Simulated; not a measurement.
# How the atoms sit in NbPO₅

NbPO₅ (space group P4/nmm, No. 129), with a = 6.448 Å and c = 4.073 Å. The picture shows the structure after relaxing cell and atoms with PBEsol.

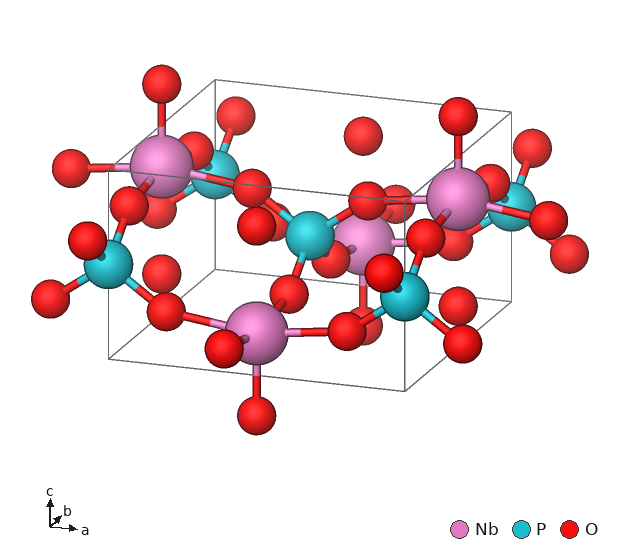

Thin lines mark the conventional cell. Atoms beyond the cell are drawn where they complete the neighbours of those inside.

## Questions

1. By how many O atoms is Nb surrounded, and in which shape?
2. By how many O atoms is P surrounded, and in which shape?

## Answers

1. Five O, at the corners of a distorted square pyramid, one at 1.77 Å and four at 1.98 Å.
2. Four O, at the corners of a regular tetrahedron, 1.54 Å away.

The run says nothing on whether this crystal structure is the stable one.

Measured cost: 92 s on 2 threads of Arm Neoverse V2, shared host (cell relaxation, PBEsol, NbPO5, 14 atoms, k-mesh 5×5×7, cutoff 420 eV).
